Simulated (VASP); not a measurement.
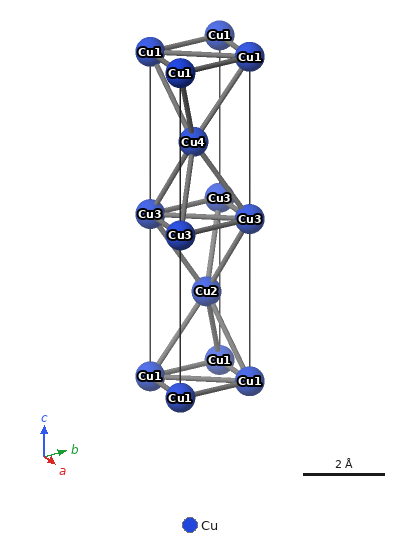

**Figure 1.** The structure as given in the input (ball-and-stick view of the cell of the calculation, seen slightly off an axis; atoms are numbered from 1 in the order of the input). An atom can appear more than once, as a periodic image. Near neighbours in the periodic cell (some may lie outside the picture): Cu has 12 Cu at 2.53 Å.

# Cu: geometry relaxation (part 1 of 2)

System: Cu (P6₃/mmc, 4 atoms in the cell).
Method: Kohn-Sham DFT of a periodic cell, r2SCAN, VASP PAW PBE potentials, recommended, no spin polarisation (VASP 6.6.1).

The structure derives from a Materials Project entry.

## OSZICAR
```
N       E                     dE             d eps       ncg     rms          rms(c)
DAV:   1     0.321763485950E+03    0.32176E+03   -0.23159E+04  8048   0.352E+03
DAV:   2    -0.237411027868E+02   -0.34550E+03   -0.33917E+03  7702   0.467E+02
DAV:   3    -0.527995209287E+02   -0.29058E+02   -0.27776E+02  8074   0.200E+02
DAV:   4    -0.534621853596E+02   -0.66266E+00   -0.66107E+00  8716   0.400E+01
DAV:   5    -0.534712220489E+02   -0.90367E-02   -0.90357E-02 10018   0.437E+00    0.157E+01
DAV:   6    -0.473477435234E+02    0.61235E+01   -0.51356E+01  7952   0.160E+02    0.855E+00
DAV:   7    -0.433121068459E+02    0.40356E+01   -0.69344E+00  8262   0.584E+01    0.834E-01
DAV:   8    -0.432191052165E+02    0.93002E-01   -0.68330E-01  8666   0.153E+01    0.827E-01
DAV:   9    -0.431799903761E+02    0.39115E-01   -0.39079E-02  9562   0.665E+00    0.518E-01
DAV:  10    -0.432193052814E+02   -0.39315E-01   -0.20820E-02  9372   0.189E+00    0.202E-01
DAV:  11    -0.432732570238E+02   -0.53952E-01   -0.12545E-02  9100   0.138E+00    0.184E-01
DAV:  12    -0.432568948400E+02    0.16362E-01   -0.89773E-03 11828   0.168E+00    0.170E-01
DAV:  13    -0.432864345267E+02   -0.29540E-01   -0.23253E-02 10826   0.206E+00    0.114E-01
DAV:  14    -0.432890477935E+02   -0.26133E-02   -0.11281E-03 11682   0.541E-01    0.504E-02
DAV:  15    -0.432889239356E+02    0.12386E-03   -0.67454E-05  8052   0.127E-01    0.416E-02
DAV:  16    -0.432890288643E+02   -0.10493E-03   -0.15103E-04 12576   0.220E-01    0.493E-03
DAV:  17    -0.432890370189E+02   -0.81546E-05   -0.64793E-06  8348   0.316E-02    0.544E-03
DAV:  18    -0.432890371091E+02   -0.90187E-07   -0.19016E-06  8048   0.167E-02    0.418E-03
DAV:  19    -0.432890387700E+02   -0.16608E-05   -0.10894E-06  9084   0.194E-02    0.501E-04
DAV:  20    -0.432890385443E+02    0.22572E-06   -0.86419E-08  4692   0.431E-03    0.346E-04
DAV:  21    -0.432890384205E+02    0.12372E-06   -0.10147E-08  3952   0.207E-03    0.518E-04
DAV:  22    -0.432890383683E+02    0.52209E-07   -0.21505E-08  3928   0.316E-03
   1 F= -.43289038E+02 E0= -.43285624E+02  d E =-.432890E+02
       N       E                     dE             d eps       ncg     rms          rms(c)
DAV:   1    -0.433141028136E+02   -0.25064E-01   -0.39003E-01  7710   0.132E+01    0.129E+00
DAV:   2    -0.432956827106E+02    0.18420E-01   -0.19692E-01  7904   0.977E+00    0.412E-01
DAV:   3    -0.432899727594E+02    0.57100E-02   -0.28695E-02  7842   0.373E+00    0.177E-01
DAV:   4    -0.432890927602E+02    0.88000E-03   -0.72513E-04 11842   0.709E-01    0.304E-02
DAV:   5    -0.432892438229E+02   -0.15106E-03   -0.14681E-04 12508   0.559E-01    0.383E-03
DAV:   6    -0.432892618212E+02   -0.17998E-04   -0.53154E-05  9548   0.789E-02    0.593E-03
DAV:   7    -0.432892664325E+02   -0.46113E-05   -0.30070E-06 10910   0.223E-02    0.320E-03
DAV:   8    -0.432892677397E+02   -0.13072E-05   -0.46041E-07  7910   0.174E-02    0.105E-03
DAV:   9    -0.432892680521E+02   -0.31234E-06   -0.41242E-07  6950   0.155E-02    0.575E-04
DAV:  10    -0.432892681293E+02   -0.77230E-07   -0.48567E-08  3950   0.645E-03
   2 F= -.43289268E+02 E0= -.43285852E+02  d E =-.229761E-03
       N       E                     dE             d eps       ncg     rms          rms(c)
DAV:   1    -0.432915224618E+02   -0.22544E-02   -0.33564E-02  7706   0.384E+00    0.381E-01
DAV:   2    -0.432897630366E+02    0.17594E-02   -0.17385E-02  7890   0.291E+00    0.125E-01
DAV:   3    -0.432893421796E+02    0.42086E-03   -0.25710E-03  7850   0.112E+00    0.515E-02
DAV:   4    -0.432893166510E+02    0.25529E-04   -0.59504E-05 11618   0.185E-01    0.826E-03
DAV:   5    -0.432893298055E+02   -0.13155E-04   -0.12575E-05 12760   0.152E-01    0.115E-03
DAV:   6    -0.432893286672E+02    0.11383E-05   -0.44013E-06 10720   0.267E-02    0.184E-03
DAV:   7    -0.432893286279E+02    0.39325E-07   -0.24603E-07  6426   0.653E-03
   3 F= -.43289329E+02 E0= -.43285913E+02  d E =-.290260E-03
       N       E                     dE             d eps       ncg     rms          rms(c)
DAV:   1    -0.432895051949E+02   -0.17653E-03   -0.26882E-03  7714   0.109E+00    0.107E-01
DAV:   2    -0.432893370697E+02    0.16813E-03   -0.13753E-03  7900   0.818E-01    0.349E-02
DAV:   3    -0.432893198519E+02    0.17218E-04   -0.20268E-04  7862   0.313E-01    0.145E-02
DAV:   4    -0.432893256701E+02   -0.58182E-05   -0.47895E-06 11624   0.514E-02    0.228E-03
DAV:   5    -0.432893265664E+02   -0.89630E-06   -0.92819E-07  9948   0.420E-02    0.315E-04
DAV:   6    -0.432893261452E+02    0.42123E-06   -0.38246E-07  6502   0.812E-03    0.512E-04
DAV:   7    -0.432893260882E+02    0.57022E-07   -0.43779E-08  3922   0.367E-03
   4 F= -.43289326E+02 E0= -.43285910E+02  d E =-.287720E-03
```

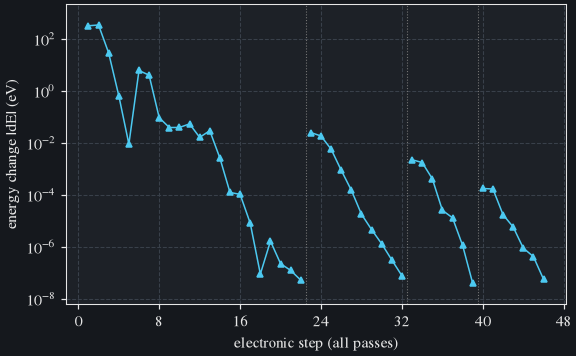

**Figure 2.** Convergence of the self-consistent field: energy change |dE| against the electronic step. Each stretch between dotted lines is the SCF of one geometry step of a relaxation. The 4 ionic steps take 7 to 22 electronic steps each. The density is held fixed in the first few steps, and dE rises again when its update begins.

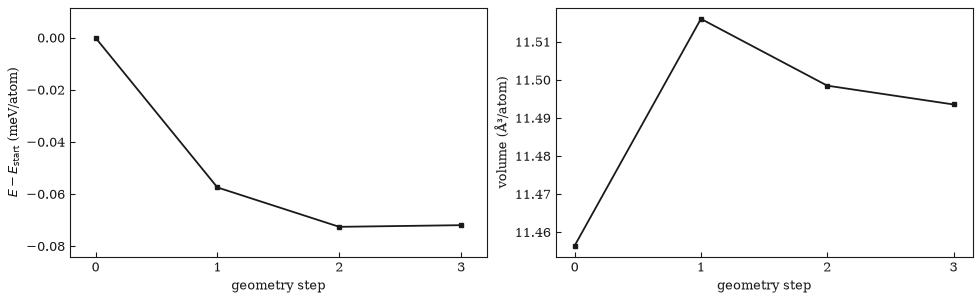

**Figure 3.** Progress of the relaxation, step by step (steps are counted from 0). No atom moves by more than 0.005 Å relative to the cell. Cell: a = b 2.531 → 2.533 Å (+0.1 %), c 8.262 → 8.272 Å (+0.1 %). Volume +0.3 %. The space group stays P6_3/mmc (No. 194). The energy falls by 0.1 meV per atom in 3 geometry steps. All forces vanish by symmetry, so only the cell relaxes. (Atoms are counted from 1 in the order of the input.)

## Parts of OUTCAR
```
SYSTEM = Cu
   PREC = Accurate
   ENCUT = 600
   EDIFF = 1E-7
   ISMEAR = 0
   LREAL = .False.
   LASPH = .True.
   NELM = 100
   ISIF = 3
   METAGGA = R2SCAN
   IBRION = 2
   NSW = 90
   EDIFFG = -0.005

 ion  position               nearest neighbor table
   1  0.000  0.000  0.000-   2 2.53   4 2.53   2 2.53   4 2.53   4 2.53   2 2.53
   2  0.333  0.667  0.250-   1 2.53   3 2.53   1 2.53   3 2.53   1 2.53   3 2.53
   3  0.000  0.000  0.500-   2 2.53   4 2.53   2 2.53   4 2.53   4 2.53   2 2.53
   4  0.667  0.333  0.750-   1 2.53   3 2.53   1 2.53   3 2.53   1 2.53   3 2.53

  LATTYP: Found a hexagonal cell.
 ALAT       =     2.5307640300
 C/A-ratio  =     3.2645537008

  Lattice vectors:

 A1 = (   2.5307640300,   0.0000000000,   0.0000000000)
 A2 = (  -1.2653820100,   2.1917059400,   0.0000000000)
 A3 = (   0.0000000000,   0.0000000000,   8.2618150800)

Analysis of symmetry for initial positions (statically):
=====================================================================
 Subroutine PRICEL returns:
 Original cell was already a primitive cell.

 Routine SETGRP: Setting up the symmetry group for a
 hexagonal supercell.

 Subroutine GETGRP returns: Found 24 space group operations
 (whereof 12 operations were pure point group operations)
 out of a pool of 24 trial point group operations.

The static configuration has the point symmetry D_3d.
 The point group associated with its full space group is D_6h.

Analysis of symmetry for dynamics (positions and initial velocities):
=====================================================================
 Subroutine PRICEL returns:
 Original cell was already a primitive cell.

 Routine SETGRP: Setting up the symmetry group for a
 hexagonal supercell.

 Subroutine GETGRP returns: Found 24 space group operations
 (whereof 12 operations were pure point group operations)
 out of a pool of 24 trial point group operations.

The dynamic configuration has the point symmetry D_3d.
 The point group associated with its full space group is D_6h.

 Subroutine INISYM returns: Found 24 space group operations
 (whereof 12 operations are pure point group operations),
 and found     1 'primitive' translations

----------------------------------------------------------------------------------------

                                     Primitive cell

  volume of cell :      45.8257

  direct lattice vectors                    reciprocal lattice vectors
     2.530764030  0.000000000  0.000000000     0.395137590  0.228132793  0.000000000
    -1.265382010  2.191705940  0.000000000     0.000000000  0.456265588  0.000000000
     0.000000000  0.000000000  8.261815080     0.000000000  0.000000000  0.121038778

  length of vectors
     2.530764030  2.530764027  8.261815080     0.456265588  0.456265588  0.121038778

  position of ions in fractional coordinates (direct lattice)
     0.000000000  0.000000000  0.000000000
     0.333333330  0.666666670  0.250000000
     0.000000000  0.000000000  0.500000000
     0.666666670  0.333333330  0.750000000

  ion indices of the primitive-cell ions
   primitive index   ion index
                 1           1
                 2           2
                 3           3
                 4           4

----------------------------------------------------------------------------------------

 KPOINTS: regular mesh

Automatic generation of k-mesh.
 Grid dimensions read from file:
 generate k-points for:   18   18    6

 Generating k-lattice:

  Cartesian coordinates                     Fractional coordinates (reciprocal lattice)
     0.021952088  0.012674044  0.000000000     0.055555556  0.000000000  0.000000000
     0.000000000  0.025348088  0.000000000     0.000000000  0.055555556  0.000000000
     0.000000000  0.000000000  0.020173130     0.000000000  0.000000000  0.166666667

  Length of vectors
     0.025348088  0.025348088  0.020173130

  Shift w.r.t. Gamma in fractional coordinates (k-lattice)
     0.000000000  0.000000000  0.000000000

 Subroutine IBZKPT returns following result:
 ===========================================

 Found    148 irreducible k-points:

 Following reciprocal coordinates:
            Coordinates               Weight
  0.000000  0.000000  0.000000      1.000000
  0.055556  0.000000  0.000000      6.000000
  0.111111  0.000000  0.000000      6.000000
  0.166667  0.000000  0.000000      6.000000
  0.222222 -0.000000  0.000000      6.000000
  0.277778  0.000000  0.000000      6.000000
  0.333333  0.000000  0.000000      6.000000
  0.388889  0.000000  0.000000      6.000000
  0.444444 -0.000000  0.000000      6.000000
  0.500000  0.000000  0.000000      3.000000
  0.055556  0.055556  0.000000      6.000000
  0.111111  0.055556  0.000000     12.000000
  0.166667  0.055556  0.000000     12.000000
  0.222222  0.055556  0.000000     12.000000
  0.277778  0.055556  0.000000     12.000000
  0.333333  0.055556  0.000000     12.000000
  0.388889  0.055556  0.000000     12.000000
  0.444444  0.055556  0.000000     12.000000
  0.111111  0.111111  0.000000      6.000000
  0.166667  0.111111  0.000000     12.000000
  0.222222  0.111111  0.000000     12.000000
  0.277778  0.111111  0.000000     12.000000
  0.333333  0.111111  0.000000     12.000000
  0.388889  0.111111  0.000000     12.000000
 [... further k-points ...]
   k-points           NKPTS =    148   k-points in BZ     NKDIM =    148   number of bands    NBANDS=     26
   number of dos      NEDOS =    301   number of ions     NIONS =      4
   total plane-waves  NPLWV =  28000
   dimension x,y,z NGX =    20 NGY =   20 NGZ =   70
   dimension x,y,z NGXF=    40 NGYF=   40 NGZF=  140
   ions per type =               4
   NGX,Y,Z   is equivalent  to a cutoff of  13.14, 13.14, 14.09 a.u.
   NGXF,Y,Z  is equivalent  to a cutoff of  26.28, 26.28, 28.17 a.u.
 SYSTEM =  Cu
   PREC   = accura    normal or accurate (medium, high low for compatibility)
   ISTART =      0    job   : 0-new  1-cont  2-samecut
   ICHARG =      2    charge: 1-file 2-atom 10-const
   ISPIN  =      1    spin polarized calculation?
   LNONCOLLINEAR =      F non collinear calculations
   LSORBIT =      F    spin-orbit coupling
   LASPH  =      T    aspherical Exc in radial PAW
   ENCUT  =  600.0 eV  44.10 Ry    6.64 a.u.   5.05  5.05 16.50*2*pi/ulx,y,z
   NELM   =    100;   NELMIN=  2; NELMDL= -5     # of ELM steps
   EDIFF  = 0.1E-06   stopping-criterion for ELM
   LREAL  =      F    real-space projection
   EDIFFG = -.5E-02   stopping-criterion for IOM
   NSW    =     90    number of steps for IOM
   IBRION =      2    ionic relax: 0-MD 1-quasi-New 2-CG
   NFREE  =      1    steps in history (QN), initial steepest desc. (CG)
   ISIF   =      3    stress and relaxation
   ISYM   =      2    0-nonsym 1-usesym 2-fastsym
   POTIM  = 0.5000    time-step for ionic-motion
   TEBEG  =    0.0;   TEEND  =   0.0 temperature during run
   PSTRESS=    0.0 pullay stress
   NELECT =      44.0000    total number of electrons
   NUPDOWN=      -1.0000    fix difference up-down
   EMIN   =  10.00;   EMAX   =-10.00  energy-range for DOS
   EFERMI =   0.00;   METHOD = LEGACY
   ISMEAR =     0;   SIGMA  =   0.10  broadening in eV -4-tet -1-fermi 0-gaus
   EFERMI_NEDOS =   21; number of points for ismear=-14 and -15
   IALGO  =     38    algorithm
   IMIX   =      4    mixing-type and parameters
     AMIX     =   0.40;   BMIX     =  1.00
     AMIX_MAG =   1.60;   BMIX_MAG =  1.00
  volume/ion in A,a.u.               =      11.46        77.31
  Fermi-wavevector in a.u.,A,eV,Ry     =   1.615062  3.052025 35.489789  2.608426
  Thomas-Fermi vector in A             =   2.709870
   LORBIT       =      0    0 simple, 1 ext, 2 COOP (PROOUT), +10 PAW based schemes
   METAGGA = R2SCAN    functional components
   LHFCALC =     F    Hartree Fock is set to
   AEXX    =    0.0000 exact exchange contribution
   IVDW    =     0    specifies the selected vdW correction
   LEPSILON=     F    determine dielectric tensor
   LRPA    =     F    only Hartree local field effects (RPA)
 conjugate gradient relaxation of ions
 non-spin polarized calculation
 Gauss-broadening in eV      SIGMA  =   0.10
  energy-cutoff  :      600.00
  volume of cell :       45.83
 maximum number of plane-waves:      1551
   NGX = 11   NGY = 11   NGZ = 33

--------------------------------------- Ionic step        1  -------------------------------------------

 number of electron      44.0000004 magnetization

 Free energy of the ion-electron system (eV)
  ---------------------------------------------------
  ext. energy  EPLUGINS =         0.00000000
  ---------------------------------------------------
  free energy    TOTEN  =       -43.28903837 eV

  energy without entropy =      -43.28220951  energy(sigma->0) =      -43.28562394

------------------------ aborting loop because EDIFF is reached ----------------------------------------

  FORCE on cell =-STRESS in cart. coord.  units (eV):
  Direction    XX          YY          ZZ          XY          YZ          ZX
  --------------------------------------------------------------------------------------
  -------------------------------------------------------------------------------------
  Total        0.1329762      0.1329762      0.1646519      0.0000000     -0.0000000      0.0000000
  in kB        4.6491663      4.6491663      5.7566246      0.0000000     -0.0000000      0.0000000
  external PRESSURE =       5.0183191 kB  Pullay stress =       0.0000000 kB

 VOLUME and BASIS-vectors are now :
 -----------------------------------------------------------------------------
  energy-cutoff  :      600.00
  volume of cell :       45.83
      direct lattice vectors                 reciprocal lattice vectors
     2.530764030  0.000000000  0.000000000     0.395137590  0.228132793  0.000000000
    -1.265382010  2.191705940  0.000000000     0.000000000  0.456265588  0.000000000
     0.000000000  0.000000000  8.261815080     0.000000000  0.000000000  0.121038778

 POSITION                                       TOTAL-FORCE (eV/Angst)
 -----------------------------------------------------------------------------------
      0.00000      0.00000      0.00000         0.000000      0.000000     -0.000000
     -0.00000      1.46114      2.06545        -0.000000      0.000000      0.000000
      0.00000      0.00000      4.13091        -0.000000      0.000000     -0.000000
      1.26538      0.73057      6.19636         0.000000     -0.000000     -0.000000
```

The r2SCAN cell relaxation behind this (4 atoms in its input) took 23 min (wall time) on one MPI rank of Intel Xeon 6975P-C (Granite Rapids). Launch command: `mpirun -np 1 vasp_std > vasp.out`. The host was shared, so the time is rough.
